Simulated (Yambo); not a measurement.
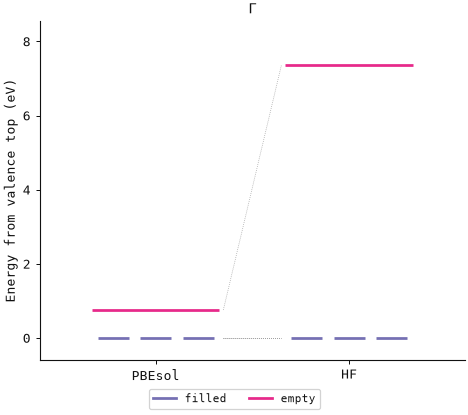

Levels at Γ in PBEsol and in HF, each set counted from its own valence top. Only the states that were corrected are drawn, so degenerate partners can be missing.

System: zincblende CdTe, space group F-43m, 2 atoms in the primitive cell; cubic a = 6.410 Å. Starting point: PBEsol, PseudoDojo 0.4.1 SR PBEsol standard, no spin polarisation, no spin-orbit coupling, 4×4×4 k mesh, 1388 eV cutoff, fixed occupations (Yambo 5.3.0). Many-body step: HF with cutoff of exchange and Vxc 102 Ry.

By how much does the gap open?

Answer. Over the k points that were corrected, the smallest gap goes from 0.76 eV in PBEsol (direct at Γ) to 7.36 eV in HF (direct at Γ), a change of +6.60 eV (+872 %).

| k point | PBEsol direct gap (eV) | HF direct gap (eV) |
| --- | --- | --- |
| Γ | 0.76 | 7.36 |

Hartree-Fock has no screening and overstates gaps by far. The k mesh is coarse (spacing up to 0.42 Å⁻¹), so the values aren't converged. The potentials hold a filled d shell without the s and p states of that shell, which can shift GW gaps by tenths of an eV, either way. Spin-orbit coupling is left out, which matters for Te.

The Yambo run behind this (2 atoms in its input) took 2.4 s on one thread of Intel Xeon 6975P-C (Granite Rapids). The host was shared with other jobs, which can slow a run. The ground-state run before it isn't counted.
